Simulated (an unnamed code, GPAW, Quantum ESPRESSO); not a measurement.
# Bands by layer and vacuum level of bilayer T-MgBr2

How far below the vacuum do the levels of bilayer T-MgBr2 lie, and where along the normal do they sit?

Program: unnamed code, Quantum ESPRESSO 7.5 and GPAW 26.7.0. Level of theory: DFT, PBEsol, plane-wave PAW, default files, scalar-relativistic, in the first sound run; inputs show where later runs differ. Results are calculated unless marked as measured.

The database entry behind the starting cell has ideal inner coordinates that were not refined, so it need not match the best structure at ambient conditions.

### Step 1. The starting structure

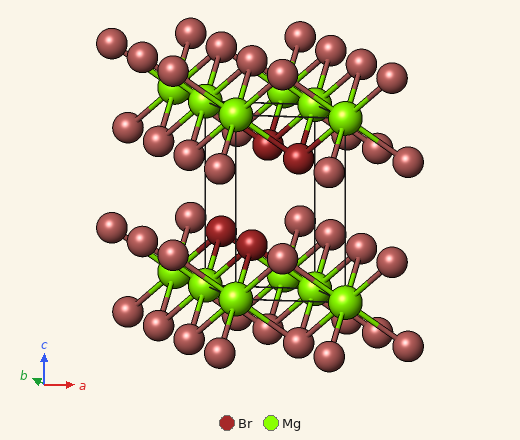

Start, viewed slightly off an axis; bromine red, magnesium green. 1×2×1 cells are drawn. Some periodic images of atoms are drawn too.

### Step 2. The crystal that the slab is cut from

The crystal itself, as given and without relaxation, is the reference for what the surface changes.

input.yaml reads:

```yaml
crystal:
  lattice:
    - [3.81, 0.0, 0.0]
    - [-1.905, 3.2995567884, 0.0]
    - [0.0, 0.0, 6.26]
  atoms:
    - { symbol: Br, position: [0.6666666667, 0.3333333333, 0.75] }
    - { symbol: Br, position: [0.3333333333, 0.6666666667, 0.25] }
    - { symbol: Mg, position: [0.0, 0.0, 0.0] }
kpoints:
  mp_grid: { grid: [6, 6, 4] }
scf:
  occupations: { method: fermi_dirac, width: 0.02 }
  n_extra_bands: 4
hamiltonian:
  xc: pbesol
  pseudopotentials: { kind: paw }
output:
  forces: true
  stress: true
```

Command:

```console
$ dft run input.yaml --threads 8 --pin off --max-ram 14336MiB --backend cpu --events-out ev --progress --plain --runs-dir out
```

Numbers of over 12 decimals in the logs are rounded to 6 here.

Log:

```text
scf.n_extra_bands = 4 over 12 filled bands (N_el = 24.0): the run solves 16 bands
Engine: dft, x86_64-unknown-linux-gnu
Pseudopotentials: kind: paw
Pseudopotential: Br, paw, valence charge 7, recommended cutoff 420 eV (normal), Br.paw
Pseudopotential: Mg, paw, valence charge 10, recommended cutoff 420 eV (normal), Mg.paw
Functional definition: PBEsol
  exchange = pbesol_x
  correlation = pbesol_c
Crystal: 3 atoms, lattice volume = 78.696 Å³
Basis set: ecut = 420 eV, 1521 PW (Γ), exchange–correlation on 54×54×90 points (8 copies of the dense FFT grid, shifted against one another)
Bands: 16, of which v1, the nominal top of the filled ones, is band 12 counted from 1 (11 counted from 0)
Symmetry: 12 space group operations
Space group: P-3m1 (ITA 164), of the structure as read, at distance tolerance 4.3e-5 Å
k-points: 24 of 144
Non-local potential: Br, projectors of the file, l = 0: 2, l = 1: 2, l = 2: 2
Non-local potential: Mg, projectors of the file, l = 0: 3, l = 1: 2, l = 2: 1
PAW form: soft (Blöchl's): semilocal exchange-correlation on the pseudo side does not see the compensation charge
PAW frozen core: Br, regenerated for the run's functional, and the local potential with it (the file was generated under x = pbe(κ = 0.804, μ = 0.219515), c = pbe(β = 0.066725))
PAW frozen core: Mg, regenerated for the run's functional, and the local potential with it (the file was generated under x = pbe(κ = 0.804, μ = 0.219515), c = pbe(β = 0.066725))
PAW one-centre angular grid: Br, 110 points (default); XC on 64 Gauss nodes
PAW one-centre angular grid: Mg, 110 points (default); XC on 64 Gauss nodes
Initial density: superposition of atomic densities (neutral atoms: chi_scale 0, normalization atom), corrected by the library's trained network
Initial wavefunctions: pseudopotential atomic-orbital guess
Functional: x = pbesol(κ = 0.804, μ = 0.123457), c = pbesol(β = 0.046)
SCF iter   1: F=—  HF=-7389.487327 eV  |F-HF|=—  |Δ(HF+E_count)|=         —  Δρ=2.03e-3  dr2=3.77e-3  ethr=1.77e-3  ⟨swp⟩=8.2  Hψ=2290  notcnv=0
preconditioner: auto → Resta (q_TF=auto, 2.238 Å⁻¹)  ε∞=3.1  [insulator: Δε(μ)=4.102 eV  Ē_g=11.689 eV  σ=0.020 eV  W_gap=1.00  n_scr=22 (ndim 8)  ℏωp=16.7 eV  f_vac=0.025  D(μ)=0.00/eV (n_scr^D=0)  ε∞_Penn≈3.1]
SCF iter   2: F=—  HF=-7389.486240 eV  |F-HF|=—  |Δ(HF+E_count)|=   1.09e-3  Δρ=1.05e-3  dr2=1.10e-3  ethr=1.57e-5  ⟨swp⟩=2.5  Hψ=917  notcnv=0
SCF iter   3: F=—  HF=-7389.486169 eV  |F-HF|=—  |Δ(HF+E_count)|=   7.13e-5  Δρ=2.39e-4  dr2=3.64e-5  ethr=4.58e-6  ⟨swp⟩=2.0  Hψ=574  notcnv=0
SCF iter   4: F=—  HF=-7389.486164 eV  |F-HF|=—  |Δ(HF+E_count)|=   4.73e-6  Δρ=7.09e-5  dr2=4.93e-6  ethr=1.52e-7  ⟨swp⟩=2.0  Hψ=567  notcnv=0
SCF iter   5: F=—  HF=-7389.486168 eV  |F-HF|=—  |Δ(HF+E_count)|=   3.63e-6  Δρ=1.23e-5  dr2=2.09e-7  ethr=2.05e-8  ⟨swp⟩=2.0  Hψ=556  notcnv=0
SCF iter   6: F=-7389.486168 eV  HF=-7389.486168 eV  |F-HF|=3.62e-8  |Δ(HF+E_count)|=   3.35e-7  Δρ=3.91e-6  dr2=1.42e-8  ethr=4.17e-10  ⟨swp⟩=5.0  Hψ=1440  notcnv=0
SCF 1 converged in 6 iterations: F = -7389.486168 eV  dr2 = 1.42e-8
  greatest PAW one-centre occupation: 1.000 electrons in one spin orbital (limit 2), on the Mg atom at site 2 (counted from 0), in its partial waves of l = 0
SCF converged after 6 iterations
Free energy (F): -7389.486168 eV
Harris-Foulkes:  -7389.486168 eV  (|F-HF|=3.62e-8)
Internal energy: -7389.486168 eV  (E = F + TS)
E sigma→0 (E₀):  -7389.486168 eV
Fermi energy:    4.846143 eV
--- Per-component energies (eV) ---
  E_band       = -398.724404
  E_kinetic    = 343.345525
  E_local      = -2330.592517  (includes V_loc(G=0)·N_el)
  E_nonlocal   = 237.270877
  E_hartree    = 824.067083
  E_xc         = -552.357934
  E_vxc        = -245.696945  (∫ρ·V_xc dr)
  E_paw        = -4687.490327  (= ΣΔE_a)
  E_vpaw       = -51.186487  (= ΣTr[D̂ρ^β])
  E_aug_tail   = -0.000007  (compensation charges beyond the density's cutoff)
  E_ewald      = -1223.972271
  E_core_change = 0.243403  (= ΣΔE_core)
  E_smearing   = -0.000000  (= −TS)
  E_closure    = 0.000000  (closes the sum)
  Σ components = -7389.486168   (vs F -7389.486168, Δ=0.00e0)
--- Forces (eV/Å), atoms counted from 1 ---
  atom   1  Br    -0.00000000    -0.00000000     0.40013793
  atom   2  Br     0.00000000     0.00000000    -0.40013793
  atom   3  Mg    -0.00000000     0.00000000     0.00000000
  max |Σ_I F_I| component: 1.85e-17 eV/Å
--- Stress (GPa, compression-positive) ---
       -0.618537       0.000000       0.000000
        0.000000      -0.618537       0.000000
        0.000000       0.000000      -1.535859
  P = ⅓ Tr σ = -0.9243 GPa (-9.243 kbar)
```

Wall time 1.5 s (8 threads of AMD EPYC 7B13 (Zen 3), shared host); peak memory 0.43 GiB; 2.8 s of CPU time.

In the SCF lines HF is the Harris–Foulkes energy and dr2 the Hartree energy of the density residual, in eV; the loop may stop once dr2 is under the threshold and the program's other checks hold. Hψ counts applications of the Hamiltonian.

This step gave:

- free energy: -7389.4862 eV
- Fermi energy: 4.846 eV
- gap by band count: 4.118 eV
- symmetry operations: 12
- pressure: -0.9243 GPa

The largest force, 0.40 eV/Å, shows that the atoms would still move at this level, mesh and basis.

### Step 3. Relaxation

System of this step: MgBr2. The cell holds 6 atoms: 4 Br and 2 Mg. Cell: a = 3.810 Å, b = 3.810 Å, c = 24.390 Å, α = 90.0°, β = 90.0°, γ = 120.0°. It derives from MgBr2. How the cell was made: sheets cut from a layered crystal; 2 sheets. Regions: L1, 1 atom (1 Br); L2, 1 atom (1 Mg); L3, 1 atom (1 Br); rest, 3 atoms (2 Br and 1 Mg). Vacuum lies along c.

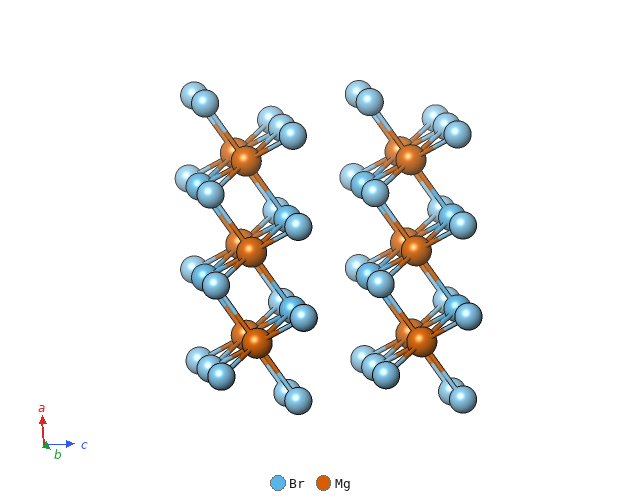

The cell of this step (bromine blue, magnesium orange). 2×1×1 cells are drawn. Some periodic images of atoms are drawn too.

The cut or typed positions aren't at rest, and spectra shift with geometry, so the relaxation comes first. A dispersion term is on, which sets the spacing of the sheets.

input.yaml reads:

```yaml
crystal:
  lattice:
    - [3.81, 0.0, 0.0]
    - [-1.905, 3.299556788, 0.0]
    - [0.0, 0.0, 24.39]
  atoms:
    - { symbol: Br, position: [0.333333333, 0.666666667, 0.692496925] }
    - { symbol: Mg, position: [0.0, 0.0, 0.628331283] }
    - { symbol: Br, position: [0.666666667, 0.333333333, 0.564165642] }
    - { symbol: Br, position: [0.333333333, 0.666666667, 0.435834358] }
    - { symbol: Mg, position: [0.0, 0.0, 0.371668717] }
    - { symbol: Br, position: [0.666666667, 0.333333333, 0.307503075] }
kpoints:
  mp_grid: { grid: [6, 6, 1] }
scf:
  occupations: { method: fermi_dirac, width: 0.02 }
  n_extra_bands: 8
hamiltonian:
  xc: pbesol
  pseudopotentials: { kind: paw }
  dispersion: d3bj
output:
  forces: true
  write_potential: true
  volumetric_format: []
relax:
  f_tol: 0.03
  max_steps: 45
```

Log:

```text
[...]
Crystal: 6 atoms, lattice volume = 306.614 Å³
Basis set: ecut = 420 eV, 5973 PW (Γ), exchange–correlation on 54×54×360 points (8 copies of the dense FFT grid, shifted against one another)
Bands: 32, of which v1, the nominal top of the filled ones, is band 24 counted from 1 (23 counted from 0)
Symmetry: 12 space group operations
[...]
k-points: 7 of 36
[...]
SCF iter   1: F=—  HF=-14780.092651 eV  |F-HF|=—  |Δ(HF+E_count)|=         —  Δρ=1.42e-3  dr2=6.59e-3  ethr=1.77e-3  ⟨swp⟩=13.9  Hψ=1490  notcnv=0
[...]
SCF iter   6: F=-14780.091295 eV  HF=-14780.091295 eV  |F-HF|=4.81e-8  |Δ(HF+E_count)|=   7.99e-7  Δρ=3.28e-6  dr2=3.79e-8  ethr=3.23e-9  ⟨swp⟩=9.0  Hψ=1710  notcnv=0
SCF 1 converged in 6 iterations: F = -14780.091295 eV  dr2 = 3.79e-8
[...]
relax step   1: F+E_penalty+E_count = -14780.09129470 eV  Δ(F+E_penalty+E_count) = +0.000e0 eV  max|allowed force component| = 3.808e-1 eV/Å  Δτ_max = 0.0000 Å  (6 SCF iters, dr2 threshold 2.25e-5 eV, accepted)
[...]
iter 1 solved again at ethr=1.40e-4 eV; its pass at ethr=3.10e-3 eV (dr2=6.72e-2 eV) is discarded
SCF iter   1: F=—  HF=-14780.126278 eV  |F-HF|=—  |Δ(HF+E_count)|=         —  Δρ=3.54e-3  dr2=8.16e-2  ethr=1.40e-4  ⟨swp⟩=2.0  Hψ=1007  notcnv=0  defer=22
eigensolver tolerance schedule calibrated: the retry pair's looser diagonalisation under-reported the residual by θ = 0.18 (0.13/decade); ethr = c·dr2/N_el runs at the constant in force after the calibration composes with the one it found (an armed cap, an earlier calibration), c = 5.8e-2
[...]
SCF iter   2: F=—  HF=-14780.105789 eV  |F-HF|=—  |Δ(HF+E_count)|=   2.05e-2  Δρ=1.56e-3  dr2=7.40e-3  ethr=9.92e-5  ⟨swp⟩=3.1  Hψ=346  notcnv=0  defer=22
[...]
SCF iter   5: F=-14780.104177 eV  HF=-14780.104178 eV  |F-HF|=1.72e-6  |Δ(HF+E_count)|=   8.02e-6  Δρ=4.36e-5  dr2=8.80e-6  ethr=1.10e-8  ⟨swp⟩=12.9  Hψ=2162  notcnv=0
SCF 2 converged in 5 iterations: F = -14780.104177 eV  dr2 = 8.80e-6
relax step   2: F+E_penalty+E_count = -14780.10417662 eV  Δ(F+E_penalty+E_count) = -1.288e-2 eV  max|allowed force component| = 4.045e-1 eV/Å  Δτ_max = 0.1914 Å  (5 SCF iters, dr2 threshold 9.06e-6 eV, accepted)
SCF iter   1: F=—  HF=-14780.144684 eV  |F-HF|=—  |Δ(HF+E_count)|=         —  Δρ=3.36e-3  dr2=3.97e-2  ethr=1.79e-3  ⟨swp⟩=6.1  Hψ=814  notcnv=0  defer=5
[...]
SCF iter   5: F=-14780.142068 eV  HF=-14780.142068 eV  |F-HF|=4.94e-7  |Δ(HF+E_count)|=   1.13e-5  Δρ=4.01e-5  dr2=4.16e-6  ethr=2.13e-8  ⟨swp⟩=12.9  Hψ=2132  notcnv=0
SCF 3 converged in 5 iterations: F = -14780.142068 eV  dr2 = 4.16e-6
relax step   3: F+E_penalty+E_count = -14780.14206772 eV  Δ(F+E_penalty+E_count) = -3.789e-2 eV  max|allowed force component| = 6.803e-2 eV/Å  Δτ_max = 0.1707 Å  (5 SCF iters, dr2 threshold 1.02e-5 eV, accepted)
[...]
relax step   4: F+E_penalty+E_count = -14780.14690485 eV  Δ(F+E_penalty+E_count) = -4.837e-3 eV  max|allowed force component| = 1.711e-2 eV/Å  Δτ_max = 0.0425 Å  (6 SCF iters, accepted)
SCF iter   1: F=—  HF=-14780.148100 eV  |F-HF|=—  |Δ(HF+E_count)|=         —  Δρ=7.90e-4  dr2=1.79e-3  ethr=3.51e-5  ⟨swp⟩=6.1  Hψ=713  notcnv=0  defer=21
[...]
SCF iter   6: F=-14780.148001 eV  HF=-14780.148001 eV  |F-HF|=1.69e-10  |Δ(HF+E_count)|=   3.30e-8  Δρ=8.38e-7  dr2=2.58e-9  ethr=2.03e-10  ⟨swp⟩=8.0  Hψ=1480  notcnv=0
SCF 5 converged in 6 iterations: F = -14780.148001 eV  dr2 = 2.58e-9
relax step   5: F+E_penalty+E_count = -14780.14800133 eV  Δ(F+E_penalty+E_count) = -1.096e-3 eV  max|allowed force component| = 9.256e-3 eV/Å  Δτ_max = 0.0328 Å  (6 SCF iters, accepted)
NSCF: frozen V_eff on 7 k-points
the band table was solved once a step of the walk had ended and its energy, with any forces and stress, was formed, with the checks that follow a solve (1446 applications of the Hamiltonian). They found nothing against the state; the energy, forces and stress were not computed again (output.eigenvalues in the input reference)
SCF converged after 6 iterations
Free energy (F): -14780.148001 eV
[...]
Internal energy: -14780.148001 eV  (E = F + TS)
E sigma→0 (E₀):  -14780.148001 eV
Fermi energy:    0.111035 eV
[...]
--- Forces (eV/Å), atoms counted from 1 ---
  atom   1  Br     0.00000000     0.00000000    -0.00472496
  atom   2  Mg     0.00000000     0.00000000     0.00203822
  atom   3  Br     0.00000000    -0.00000000     0.00925632
  atom   4  Br    -0.00000000     0.00000000    -0.00925632
  atom   5  Mg    -0.00000000    -0.00000000    -0.00203822
  atom   6  Br    -0.00000000    -0.00000000     0.00472496
  max |Σ_I F_I| component: 1.84e-17 eV/Å
--- Band table (eV; the first three rows and the last of 7) ---
  k-point 0: bands = [... 20 lower, -2.2821, -2.2821, -2.2224, -2.2224, 2.4211, 3.0506, 3.7362, 3.7384, ... 4 higher]
  k-point 1: bands = [... 20 lower, -2.7141, -2.3944, -2.2987, -2.2588, 3.4115, 3.7431, 4.5695, 4.6020, ... 4 higher]
  k-point 2: bands = [... 20 lower, -2.7483, -2.6429, -2.5362, -2.5063, 3.4931, 3.7361, 4.3280, 4.6489, ... 4 higher]
  k-point 6: bands = [... 20 lower, -3.1186, -3.1186, -2.7059, -2.7059, 3.8996, 4.4490, 5.5518, 5.5518, ... 4 higher]
--- Relaxed structure (5 steps of the walk, 5 accepted, 0 SCFs on fresh bases) ---
  F+E_penalty+E_count = -14780.14800133 eV   max|allowed force component| = 9.256e-3 eV/Å
  atoms:
    - { symbol: Br, position: [0.333333, 0.666667, 0.685047] }
    - { symbol: Mg, position: [-2.2611799685274968e-18, 0, 0.623559] }
    - { symbol: Br, position: [0.666667, 0.333333, 0.562340] }
    - { symbol: Br, position: [0.333333, 0.666667, 0.437660] }
    - { symbol: Mg, position: [2.2611799685274976e-18, 0, 0.376441] }
    - { symbol: Br, position: [0.666667, 0.333333, 0.314953] }
```

The job ended after 2.9 s (8 threads; peak memory 0.73 GiB; 18 s of CPU time).

Relaxation path:

| step | energy less that of the first step (eV) | largest force component (eV/Å) |
| --- | --- | --- |
| 1 | 0.0000 | 0.3808 |
| 2 | -0.0129 | 0.4045 |
| 3 | -0.0508 | 0.0680 |
| 4 | -0.0556 | 0.0171 |
| 5 | -0.0567 | 0.0093 |

Forces are held to the 12 operations that the run works with; a distortion that breaks them can't arise in this run.

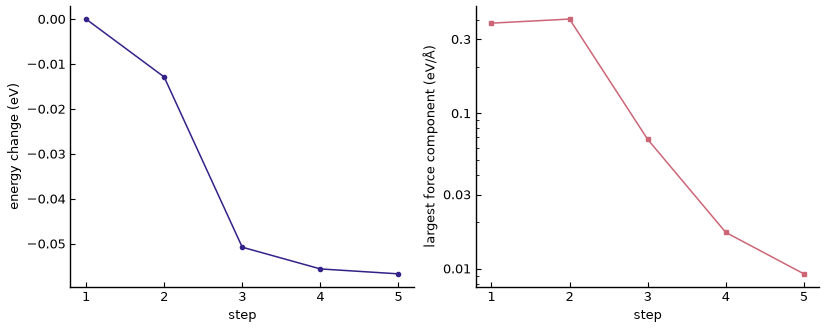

Energy and largest force along the relaxation.

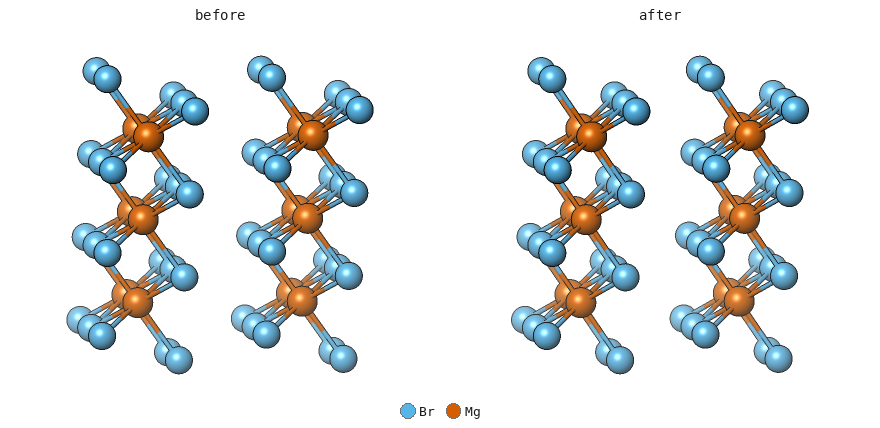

The structure before and after the relaxation, drawn at the same scale.

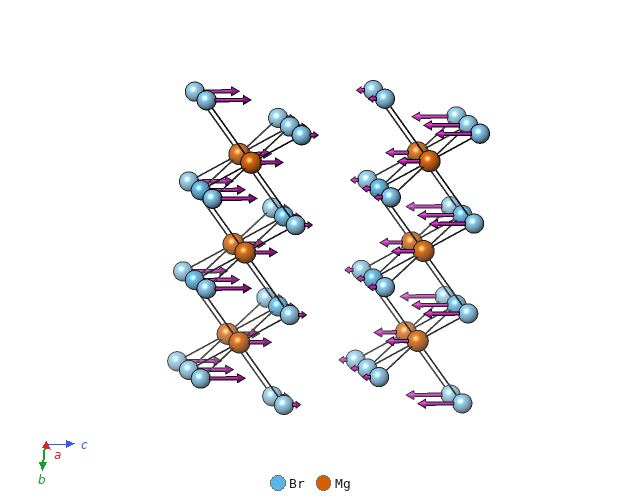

Displacements in the relaxation, exaggerated; the longest in the cell stands for 0.18 Å. 1×2×1 cells are drawn. Some periodic images of atoms are drawn too.

The atoms that moved most (Å):

| atom | dx | dy | dz | length |
| --- | --- | --- | --- | --- |
| Br6 | 0.000 | 0.000 | 0.182 | 0.182 |
| Br1 | 0.000 | 0.000 | -0.182 | 0.182 |
| Mg2 | 0.000 | 0.000 | -0.116 | 0.116 |
| Mg5 | 0.000 | 0.000 | 0.116 | 0.116 |
| Br4 | 0.000 | 0.000 | 0.045 | 0.045 |
| Br3 | 0.000 | 0.000 | -0.045 | 0.045 |

Final coordinates:

```xyz
6
Lattice="3.8100 0.0000 0.0000 -1.9050 3.2996 0.0000 0.0000 0.0000 24.3900" Properties=species:S:1:pos:R:3
Br    0.0000    2.1997   16.7083
Mg    0.0000    0.0000   15.2086
Br    1.9050    1.0999   13.7155
Br    0.0000    2.1997   10.6745
Mg    0.0000    0.0000    9.1814
Br    1.9050    1.0999    7.6817
```

Numbers from this step:

```
free energy                                                         : -14780.1480 eV
Fermi energy                                                        : 0.1110 eV
gap on the k-mesh                                                   : 4.643 eV
ionisation potential, upper face                                    : 7.335 eV
upper vacuum level less the lowest empty level (Kohn–Sham affinity) : 2.692 eV
ionisation potential, lower face                                    : 7.335 eV
```

The relaxation ends 9.5 meV an atom lower, with a largest force component of 0.0093 eV/Å.

(Part 1 of 7 ends here.)

[Logs are printed without paths, hosts, clocks, repeated set-up lines and the standing remarks that a program may print on its own settings, such as how far it seeks lower states.]

[Hosts, paths, dates, database ids (printed as entryN), source tags and the programs' standing remarks are cut or masked in the printed files.]

[Maps of the electrostatic potential energy from the unnamed code leave out the sawtooth potential of an applied field or a dipole correction, so their vacuum need not be flat; work functions include it.]
